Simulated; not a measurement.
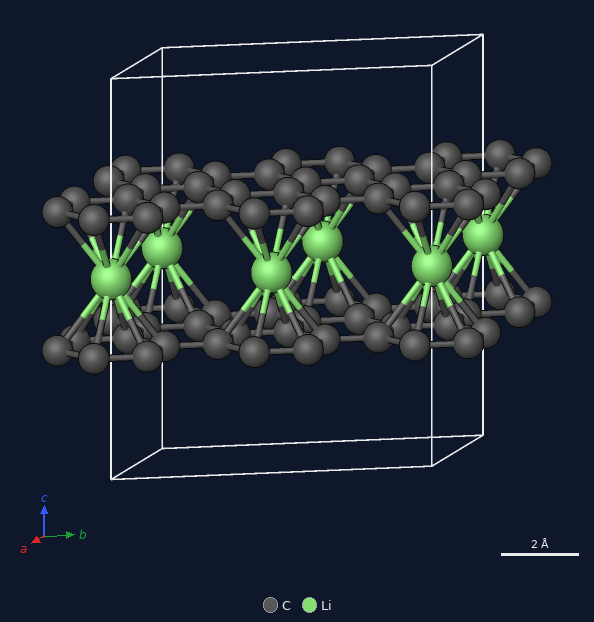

Fig. 1: The starting structure (ball-and-stick view of the 1 × 2 repeat of the cell, with the vacuum cut short, seen slightly off an axis; bonded neighbours outside the cell are drawn too).

Geometry relaxation, with input and output: LiC₁₂ (part 1 of 3)

- system: LiC₁₂ (slab, 13 atoms in the cell)
- method: DFT LDA, scalar-relativistic, plane waves, PAW, no spin polarisation

The structure derives from a Materials Project entry.

## Log
```
Engine: dft, x86_64-unknown-linux-gnu
Pseudopotentials: kind: paw
Pseudopotential: C, paw, valence charge 4, recommended cutoff 420 eV (normal), C.paw
Pseudopotential: Li, paw, valence charge 3, recommended cutoff 420 eV (normal), Li.paw
Functional definition: SPW92
  exchange = slater_x
  correlation = pw_c
Crystal: 13 atoms, lattice volume = 532.284 Å³
Basis set: ecut = 420 eV, 10365 PW (Γ)
Bands: 39, of which v1, the nominal top of the filled ones, is band 26 counted from 1 (25 counted from 0)
Symmetry: 24 space group operations
Space group: P6/mmm (ITA 191), of the structure as read, at distance tolerance 8.1e-5 Å
k-points: 12 of 81
Non-local potential: C, projectors of the file, l = 0: 2, l = 1: 2, l = 2: 1
Non-local potential: Li, projectors of the file, l = 0: 3, l = 1: 2, l = 2: 1
PAW form: soft (Blöchl's): semilocal exchange-correlation on the pseudo side does not see the compensation charge
PAW frozen core: C, regenerated for the run's functional, and the local potential with it (the file was generated under x = pbe(κ = 0.804, μ = 0.2195149727645171), c = pbe(β = 0.06672455060314922))
PAW one-centre angular grid: C, 110 points (default); XC on 64 Gauss nodes
PAW one-centre angular grid: Li, 110 points (default); XC on 64 Gauss nodes
Initial density: superposition of atomic densities (neutral atoms: chi_scale 0, normalization atom), corrected by the library's trained network
Initial wavefunctions: pseudopotential atomic-orbital guess
Functional: x = slater, c = lda
SCF iter   1: F=—  HF=-3117.691012 eV  |F-HF|=—  |Δ(HF+E_count)|=         —  Δρ=3.20e-3  dr2=3.45e-2  ethr=1.77e-3  ⟨swp⟩=19.2  Hψ=4581  notcnv=0  defer=24
preconditioner: auto → LDOS  [metal: Δε(μ)=0.011 eV  Ē_g=14.493 eV  σ=0.100 eV  W_gap=0.06  n_scr=60 (ndim 8)  ℏωp=11.3 eV  f_vac=0.771  D(μ)=3.00/eV (n_scr^D=10)  β→1.0]
SCF iter   2: F=—  HF=-3117.683085 eV  |F-HF|=—  |Δ(HF+E_count)|=   7.93e-3  Δρ=8.07e-4  dr2=3.98e-3  ethr=6.77e-5  ⟨swp⟩=3.3  Hψ=1155  notcnv=0  defer=66
SCF iter   3: F=—  HF=-3117.682078 eV  |F-HF|=—  |Δ(HF+E_count)|=   1.01e-3  Δρ=1.89e-4  dr2=4.06e-4  ethr=7.81e-6  ⟨swp⟩=3.1  Hψ=930  notcnv=0  defer=66
SCF iter   4: F=—  HF=-3117.681989 eV  |F-HF|=—  |Δ(HF+E_count)|=   8.84e-5  Δρ=3.76e-5  dr2=1.67e-5  ethr=7.96e-7  ⟨swp⟩=3.1  Hψ=880  notcnv=0  defer=66
SCF iter   5: F=—  HF=-3117.681590 eV  |F-HF|=—  |Δ(HF+E_count)|=   4.00e-4  Δρ=1.06e-5  dr2=8.27e-7  ethr=3.27e-8  ⟨swp⟩=3.2  Hψ=906  notcnv=0  defer=63
iter 6 did not close the SCF: its close was put off until two iterations running show no level that it waits for move by more than its bar (scf_convergence_deferred on its scf_iter line)
SCF iter   6: F=-3117.681590 eV  HF=-3117.681590 eV  |F-HF|=9.87e-8  |Δ(HF+E_count)|=   2.95e-7  Δρ=2.67e-6  dr2=6.35e-8  ethr=1.96e-10  ⟨swp⟩=44.0  Hψ=6800  notcnv=0
iter 7 did not close the SCF: its close was put off until two iterations running show no level that it waits for move by more than its bar (scf_convergence_deferred on its scf_iter line)
SCF iter   7: F=-3117.681590 eV  HF=-3117.681590 eV  |F-HF|=3.28e-8  |Δ(HF+E_count)|=   9.44e-8  Δρ=5.52e-7  dr2=1.89e-9  ethr=1.25e-10  ⟨swp⟩=14.4  Hψ=3990  notcnv=0
SCF iter   8: F=-3117.681590 eV  HF=-3117.681590 eV  |F-HF|=2.89e-9  |Δ(HF+E_count)|=   3.02e-8  Δρ=9.58e-8  dr2=4.64e-11  ethr=3.72e-12  ⟨swp⟩=10.6  Hψ=3513  notcnv=0
SCF 1 converged in 8 iterations: F = -3117.681590 eV  dr2 = 4.64e-11
  greatest PAW one-centre occupation: 1.000 electrons in one spin orbital (limit 2), on the Li atom at site 6 (counted from 0), in its partial waves of l = 0
relax step   1: F+E_penalty+E_count = -3117.68159014 eV  Δ(F+E_penalty+E_count) = +0.000e0 eV  max|allowed force component| = 2.957e-2 eV/Å  Δτ_max = 0.0000 Å  P = -6.111 N/m  Ω = 532.284 Å³  fix = [c, alpha, beta]  reactions: c -0.000 N/m  (8 SCF iters, dr2 threshold 1.00e-7 eV, accepted)
Crystal: 13 atoms, lattice volume = 527.152 Å³
Basis set: ecut = 420 eV, 10269 PW (Γ)
Initial density: handed on by an earlier stage of this run
Initial wavefunctions: those handed on with the density
iter 1 solved again at ethr=1.10e-4 eV; its pass at ethr=3.10e-3 eV (dr2=5.62e-2 eV) is discarded
SCF iter   1: F=—  HF=-3117.750197 eV  |F-HF|=—  |Δ(HF+E_count)|=         —  Δρ=3.33e-3  dr2=5.58e-2  ethr=1.10e-4  ⟨swp⟩=2.0  Hψ=2497  notcnv=0
preconditioner: auto → LDOS  [metal: Δε(μ)=0.091 eV  Ē_g=14.700 eV  σ=0.100 eV  W_gap=0.42  n_scr=60 (ndim 8)  ℏωp=11.3 eV  f_vac=0.771  D(μ)=2.74/eV (n_scr^D=10)  β→1.0]
SCF iter   2: F=—  HF=-3117.735132 eV  |F-HF|=—  |Δ(HF+E_count)|=   1.51e-2  Δρ=1.37e-3  dr2=1.44e-2  ethr=1.09e-4  ⟨swp⟩=2.8  Hψ=1263  notcnv=0  defer=17
SCF iter   3: F=—  HF=-3117.731267 eV  |F-HF|=—  |Δ(HF+E_count)|=   3.86e-3  Δρ=1.29e-4  dr2=4.66e-5  ethr=2.83e-5  ⟨swp⟩=2.8  Hψ=856  notcnv=0  defer=23
SCF iter   4: F=—  HF=-3117.730906 eV  |F-HF|=—  |Δ(HF+E_count)|=   3.61e-4  Δρ=2.37e-5  dr2=4.67e-6  ethr=9.13e-8  ⟨swp⟩=3.5  Hψ=1015  notcnv=0  defer=26
iter 5 did not close the SCF: its close was put off until two iterations running show no level that it waits for move by more than its bar (scf_convergence_deferred on its scf_iter line)
SCF iter   5: F=-3117.730911 eV  HF=-3117.730911 eV  |F-HF|=2.76e-7  |Δ(HF+E_count)|=   4.27e-6  Δρ=4.08e-6  dr2=1.21e-7  ethr=2.55e-9  ⟨swp⟩=32.2  Hψ=6297  notcnv=0
iter 6 did not close the SCF: its close was put off until two iterations running show no level that it waits for move by more than its bar (scf_convergence_deferred on its scf_iter line)
SCF iter   6: F=-3117.730911 eV  HF=-3117.730911 eV  |F-HF|=5.45e-9  |Δ(HF+E_count)|=   3.01e-7  Δρ=1.16e-6  dr2=1.17e-8  ethr=2.37e-10  ⟨swp⟩=11.8  Hψ=4082  notcnv=0
SCF iter   7: F=-3117.730911 eV  HF=-3117.730911 eV  |F-HF|=1.00e-10  |Δ(HF+E_count)|=  4.22e-10  Δρ=2.37e-7  dr2=5.20e-10  ethr=2.29e-11  ⟨swp⟩=9.8  Hψ=3600  notcnv=0
SCF 2 converged in 7 iterations: F = -3117.730911 eV  dr2 = 5.20e-10
relax step   2: F+E_penalty+E_count = -3117.73091096 eV  Δ(F+E_penalty+E_count) = -4.932e-2 eV  max|allowed force component| = 1.929e-2 eV/Å  Δτ_max = 0.0182 Å  P = -2.132 N/m  Ω = 527.152 Å³  energy of the carried Pulay correction = +4.264e-3 eV  fix = [c, alpha, beta]  reactions: c -0.000 N/m  (7 SCF iters, dr2 threshold 1.30e-6 eV, accepted)
Crystal: 13 atoms, lattice volume = 524.346 Å³
Basis set: ecut = 420 eV, 10197 PW (Γ)
iter 1 solved again at ethr=2.35e-4 eV; its pass at ethr=3.10e-3 eV (dr2=1.20e-1 eV) is discarded
SCF iter   1: F=—  HF=-3117.778763 eV  |F-HF|=—  |Δ(HF+E_count)|=         —  Δρ=4.89e-3  dr2=1.19e-1  ethr=2.35e-4  ⟨swp⟩=2.8  Hψ=2508  notcnv=0  defer=2
preconditioner: auto → LDOS  [insulator: Δε(μ)=0.134 eV  Ē_g=14.738 eV  σ=0.100 eV  W_gap=0.52  n_scr=60 (ndim 8)  ℏωp=11.4 eV  f_vac=0.773  D(μ)=2.50/eV (n_scr^D=8)  ε∞_Penn≈1.6  β→1.0]
SCF iter   2: F=—  HF=-3117.753531 eV  |F-HF|=—  |Δ(HF+E_count)|=   2.52e-2  Δρ=2.12e-3  dr2=3.90e-2  ethr=2.34e-4  ⟨swp⟩=3.9  Hψ=1208  notcnv=0  defer=15
SCF iter   3: F=—  HF=-3117.742197 eV  |F-HF|=—  |Δ(HF+E_count)|=   1.13e-2  Δρ=1.75e-4  dr2=4.83e-5  ethr=7.65e-5  ⟨swp⟩=3.2  Hψ=942  notcnv=0  defer=35
SCF iter   4: F=—  HF=-3117.741920 eV  |F-HF|=—  |Δ(HF+E_count)|=   2.77e-4  Δρ=4.36e-5  dr2=9.11e-6  ethr=2.55e-9  ⟨swp⟩=35.3  Hψ=7860  notcnv=0
iter 5 did not close the SCF: its close was put off until two iterations running show no level that it waits for move by more than its bar (scf_convergence_deferred on its scf_iter line)
SCF iter   5: F=-3117.741920 eV  HF=-3117.741920 eV  |F-HF|=7.98e-8  |Δ(HF+E_count)|=   3.81e-7  Δρ=5.04e-6  dr2=1.16e-7  ethr=2.55e-9  ⟨swp⟩=16.3  Hψ=4765  notcnv=0
SCF iter   6: F=-3117.741920 eV  HF=-3117.741920 eV  |F-HF|=2.33e-8  |Δ(HF+E_count)|=   9.79e-8  Δρ=2.18e-6  dr2=3.40e-8  ethr=2.28e-10  ⟨swp⟩=11.4  Hψ=4103  notcnv=0
SCF 3 converged in 6 iterations: F = -3117.741920 eV  dr2 = 3.40e-8
relax step   3: F+E_penalty+E_count = -3117.74192001 eV  Δ(F+E_penalty+E_count) = -1.101e-2 eV  max|allowed force component| = 3.410e-3 eV/Å  Δτ_max = 0.0288 Å  P = +0.129 N/m  Ω = 524.346 Å³  energy of the carried Pulay correction = +6.612e-3 eV  fix = [c, alpha, beta]  reactions: c +0.000 N/m  (6 SCF iters, dr2 threshold 1.30e-6 eV, accepted)
Crystal: 13 atoms, lattice volume = 524.506 Å³
Basis set: ecut = 420 eV, 10209 PW (Γ)
iter 1 solved again at ethr=1.49e-7 eV; its pass at ethr=3.10e-3 eV (dr2=7.58e-5 eV) is discarded
SCF iter   1: F=—  HF=-3117.742233 eV  |F-HF|=—  |Δ(HF+E_count)|=         —  Δρ=1.21e-4  dr2=7.31e-5  ethr=1.49e-7  ⟨swp⟩=2.4  Hψ=1851  notcnv=0
preconditioner: auto → LDOS  [insulator: Δε(μ)=0.133 eV  Ē_g=14.687 eV  σ=0.100 eV  W_gap=0.51  n_scr=60 (ndim 8)  ℏωp=11.3 eV  f_vac=0.772  D(μ)=2.52/eV (n_scr^D=8)  ε∞_Penn≈1.6  β→1.0]
SCF iter   2: F=—  HF=-3117.742215 eV  |F-HF|=—  |Δ(HF+E_count)|=   1.79e-5  Δρ=5.18e-5  dr2=2.30e-5  ethr=1.43e-7  ⟨swp⟩=2.6  Hψ=826  notcnv=0
SCF iter   3: F=—  HF=-3117.742216 eV  |F-HF|=—  |Δ(HF+E_count)|=   7.17e-7  Δρ=4.63e-6  dr2=5.70e-8  ethr=4.51e-8  ⟨swp⟩=2.8  Hψ=795  notcnv=0
SCF iter   4: F=—  HF=-3117.741807 eV  |F-HF|=—  |Δ(HF+E_count)|=   4.09e-4  Δρ=1.05e-6  dr2=5.59e-9  ethr=4.34e-11  ⟨swp⟩=21.8  Hψ=5415  notcnv=0
SCF iter   5: F=-3117.741807 eV  HF=-3117.741807 eV  |F-HF|=1.40e-10  |Δ(HF+E_count)|=   2.21e-9  Δρ=1.73e-7  dr2=2.49e-10  ethr=1.10e-11  ⟨swp⟩=8.3  Hψ=3301  notcnv=0
SCF 4 converged in 5 iterations: F = -3117.741807 eV  dr2 = 2.49e-10
relax step   4: F+E_penalty+E_count = -3117.74180705 eV  Δ(F+E_penalty+E_count) = +1.130e-4 eV  max|allowed force component| = 7.237e-4 eV/Å  Δτ_max = 0.0007 Å  P = -0.001 N/m  Ω = 524.506 Å³  energy of the carried Pulay correction = +6.478e-3 eV  fix = [c, alpha, beta]  reactions: c -0.000 N/m  (5 SCF iters, dr2 threshold 2.21e-8 eV, accepted)
Initial wavefunctions: pseudopotential atomic-orbital guess (no wavefunctions were taken with the density)
iter 1 solved again at ethr=1.41e-7 eV; its pass at ethr=3.10e-3 eV (dr2=7.21e-5 eV) is discarded
SCF iter   1: F=—  HF=-3117.736167 eV  |F-HF|=—  |Δ(HF+E_count)|=         —  Δρ=4.43e-5  dr2=1.39e-6  ethr=1.41e-7  ⟨swp⟩=6.9  Hψ=7046  notcnv=0  defer=2
preconditioner: auto → LDOS  [insulator: Δε(μ)=0.132 eV  Ē_g=14.689 eV  σ=0.100 eV  W_gap=0.51  n_scr=60 (ndim 8)  ℏωp=11.3 eV  f_vac=0.772  D(μ)=2.52/eV (n_scr^D=8)  ε∞_Penn≈1.6  β→1.0]
SCF iter   2: F=—  HF=-3117.735763 eV  |F-HF|=—  |Δ(HF+E_count)|=   4.04e-4  Δρ=3.05e-6  dr2=2.27e-8  ethr=2.72e-9  ⟨swp⟩=3.5  Hψ=1081  notcnv=0  defer=1
SCF iter   3: F=—  HF=-3117.735763 eV  |F-HF|=—  |Δ(HF+E_count)|=   2.76e-8  Δρ=4.04e-7  dr2=8.41e-10  ethr=4.44e-11  ⟨swp⟩=3.2  Hψ=949  notcnv=0  defer=1
SCF iter   4: F=—  HF=-3117.735763 eV  |F-HF|=—  |Δ(HF+E_count)|=  1.14e-10  Δρ=6.57e-8  dr2=4.11e-11  ethr=1.65e-12  ⟨swp⟩=3.2  Hψ=998  notcnv=0  defer=1
SCF iter   5: F=-3117.735763 eV  HF=-3117.735763 eV  |F-HF|=1.16e-10  |Δ(HF+E_count)|=  4.46e-11  Δρ=2.56e-8  dr2=4.10e-12  ethr=1.00e-12  ⟨swp⟩=32.1  Hψ=4111  notcnv=0
SCF 5 converged in 5 iterations: F = -3117.735763 eV  dr2 = 4.10e-12
relax step   5: F+E_penalty+E_count = -3117.73576293 eV  Δ(F+E_penalty+E_count) = +6.044e-3 eV  max|allowed force component| = 7.344e-4 eV/Å  Δτ_max = 0.0000 Å  P = -0.068 N/m  Ω = 524.506 Å³  fix = [c, alpha, beta]  reactions: c -0.000 N/m  stress off target by 6.80e-2 N/m on what of the cell is left free  SCF on the basis re-selected at this cell (its energy is not comparable with the rows above)  (5 SCF iters)
basis re-selected at this cell: Δ(F+E_penalty+E_count) = +6.044e-3 eV, ΔP = -0.067 N/m vs the last step (what re-selecting the basis moved, of the pressure what is left beyond the Pulay correction that the steps carried, after the strain that the cell walked since its last selection, with what the two solves' SCF thresholds leave and, on support functions, any second-order correction that the steps lacked; it is no measure of the basis error at this ecutwfc). This SCF's stress stands 6.80e-2 N/m from its target on what of the cell is left free (relax.cell.stress_2d_tol is 2.00e-2 N/m) and its largest allowed force component is 7.34e-4 eV/Å (relax.f_tol is 5.00e-3 eV/Å): not within both, so this SCF does not close the relaxation
Crystal: 13 atoms, lattice volume = 524.422 Å³
iter 1 solved again at ethr=8.85e-9 eV; its pass at ethr=3.10e-3 eV (dr2=4.51e-6 eV) is discarded
SCF iter   1: F=—  HF=-3117.735840 eV  |F-HF|=—  |Δ(HF+E_count)|=         —  Δρ=2.75e-5  dr2=4.23e-6  ethr=8.85e-9  ⟨swp⟩=2.9  Hψ=2008  notcnv=0
preconditioner: auto → LDOS  [insulator: Δε(μ)=0.133 eV  Ē_g=14.691 eV  σ=0.100 eV  W_gap=0.51  n_scr=60 (ndim 8)  ℏωp=11.4 eV  f_vac=0.772  D(μ)=2.52/eV (n_scr^D=8)  ε∞_Penn≈1.6  β→1.0]
SCF iter   2: F=—  HF=-3117.735837 eV  |F-HF|=—  |Δ(HF+E_count)|=   2.37e-6  Δρ=1.02e-5  dr2=5.67e-7  ethr=8.30e-9  ⟨swp⟩=2.7  Hψ=810  notcnv=0
SCF iter   3: F=—  HF=-3117.735838 eV  |F-HF|=—  |Δ(HF+E_count)|=   5.10e-7  Δρ=1.69e-6  dr2=1.83e-8  ethr=1.11e-9  ⟨swp⟩=3.1  Hψ=938  notcnv=0
SCF iter   4: F=-3117.735838 eV  HF=-3117.735838 eV  |F-HF|=7.03e-10  |Δ(HF+E_count)|=   4.43e-8  Δρ=4.22e-7  dr2=1.90e-9  ethr=1.21e-11  ⟨swp⟩=17.7  Hψ=4447  notcnv=0
SCF 6 converged in 4 iterations: F = -3117.735838 eV  dr2 = 1.90e-9
relax step   6: F+E_penalty+E_count = -3117.73583780 eV  Δ(F+E_penalty+E_count) = -7.487e-5 eV  max|allowed force component| = 3.852e-4 eV/Å  Δτ_max = 0.0001 Å  P = -0.000 N/m  Ω = 524.422 Å³  energy of the carried Pulay correction = +6.948e-5 eV  fix = [c, alpha, beta]  reactions: c -0.000 N/m  (4 SCF iters, dr2 threshold 6.15e-9 eV, accepted)
iter 1 solved again at ethr=1.20e-7 eV; its pass at ethr=3.10e-3 eV (dr2=6.10e-5 eV) is discarded
SCF iter   1: F=—  HF=-3117.736153 eV  |F-HF|=—  |Δ(HF+E_count)|=         —  Δρ=1.02e-6  dr2=3.12e-9  ethr=1.20e-7  ⟨swp⟩=7.6  Hψ=7033  notcnv=0  defer=3
eigensolver tolerance schedule: the retry pair's looser diagonalisation over-reported the residual by 19522.36 of it (diagonalisation noise at 3.05 of the residual, at the tolerance the schedule requests for it); recorded, not acted on — ethr = c·dr2/N_el stays at c = 1.0e-1
SCF iter   2: F=—  HF=-3117.735755 eV  |F-HF|=—  |Δ(HF+E_count)|=   3.97e-4  Δρ=6.34e-7  dr2=7.47e-10  ethr=6.13e-12  ⟨swp⟩=5.8  Hψ=1783  notcnv=0  defer=2
SCF iter   3: F=—  HF=-3117.735755 eV  |F-HF|=—  |Δ(HF+E_count)|=  2.68e-10  Δρ=1.82e-7  dr2=6.40e-11  ethr=1.46e-12  ⟨swp⟩=2.6  Hψ=796  notcnv=0  defer=2
SCF iter   4: F=—  HF=-3117.735755 eV  |F-HF|=—  |Δ(HF+E_count)|=  1.83e-10  Δρ=3.92e-8  dr2=1.22e-11  ethr=1.00e-12  ⟨swp⟩=40.1  Hψ=4613  notcnv=0
SCF iter   5: F=-3117.735755 eV  HF=-3117.735755 eV  |F-HF|=0.00e0  |Δ(HF+E_count)|=  5.41e-11  Δρ=6.30e-9  dr2=2.07e-13  ethr=1.00e-12  ⟨swp⟩=6.8  Hψ=2106  notcnv=0
SCF 7 converged in 5 iterations: F = -3117.735755 eV  dr2 = 2.07e-13
relax step   7: F+E_penalty+E_count = -3117.73575546 eV  Δ(F+E_penalty+E_count) = +8.234e-5 eV  max|allowed force component| = 3.902e-4 eV/Å  Δτ_max = 0.0000 Å  P = -0.000 N/m  Ω = 524.422 Å³  fix = [c, alpha, beta]  reactions: c -0.000 N/m  stress off target by 1.55e-4 N/m on what of the cell is left free  SCF on the basis re-selected at this cell (its energy is not comparable with the rows above)  (5 SCF iters)
```

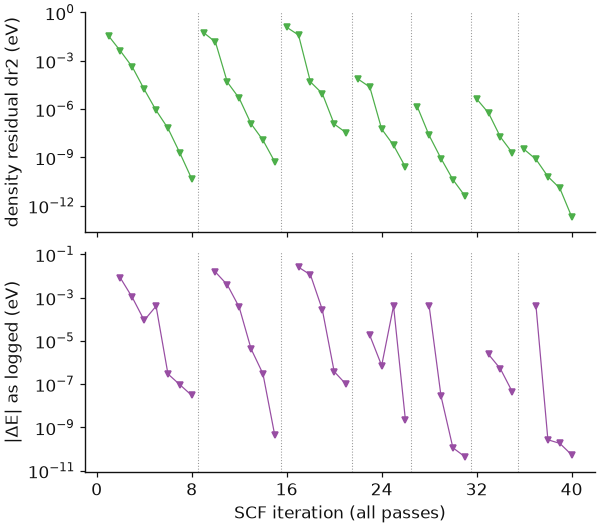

Fig. 2: Convergence of the self-consistent field: density residual dr2 and size of the energy change against the SCF iteration. The dotted lines part the SCF passes of the relaxation: geometry steps, rejected trials and re-solves on a re-selected basis. The 7 passes take 4 to 8 iterations each, 40 in all.

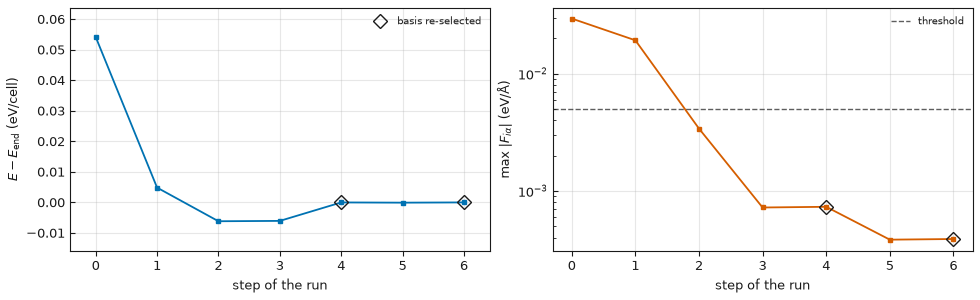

Fig. 3: Progress of the relaxation, step by step (the first geometry is step 0 here and step 1 in the log).

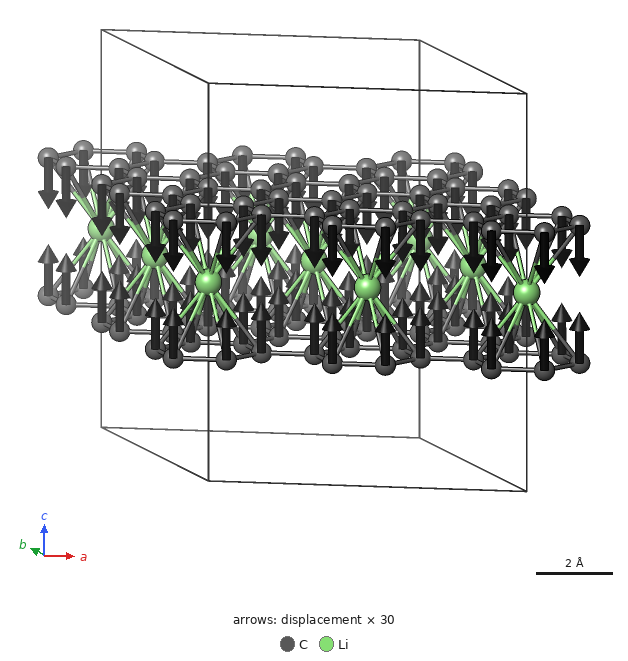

Fig. 4: The starting structure with the displacements (without the part carried along by the change of the cell) as black arrows, magnified 30 times (ball-and-stick view of the 2 × 2 repeat of the cell, with the vacuum cut short, with bonded neighbours outside it, seen slightly off an axis). The largest moves relative to the cell, 0.046 Å, are those of 12 atoms (C1, C2, C3, C4 and others). Li stays in place. In the plane the drawn cell goes a 8.581 → 8.517 Å (−0.7 %), b 8.581 → 8.517 Å (−0.7 %). Distances before and after: C1–Li7 2.340 → 2.297 Å, C10–C11 1.430 → 1.419 Å. Over 4 geometry steps the energy falls by 54.2 meV per cell of the calculation. The largest force component goes from 0.03 to 0.00039 eV/Å. The basis was re-selected once at an unchanged geometry, which shifts the energy a little without any move. The energy change given includes the shifts at the re-selections in mid-walk, which come without any move. A last SCF at the same geometry on a re-selected plane-wave basis shifts the energy by +0.1 meV per cell of the calculation. (Atoms are counted from 1 in the order of the input.)

Time and hardware: the LDA cell relaxation behind this (13 atoms in its input) needed 98 s (wall time) on 2 threads of AMD EPYC 7R43 (Zen 3), with a peak memory of 0.8 GiB. Command: `dft run input.yaml --threads 2 --pin off --max-ram 5120MiB --backend cpu --events-out ev --progress --plain --runs-dir out`. The host was shared, and the program was a development build.
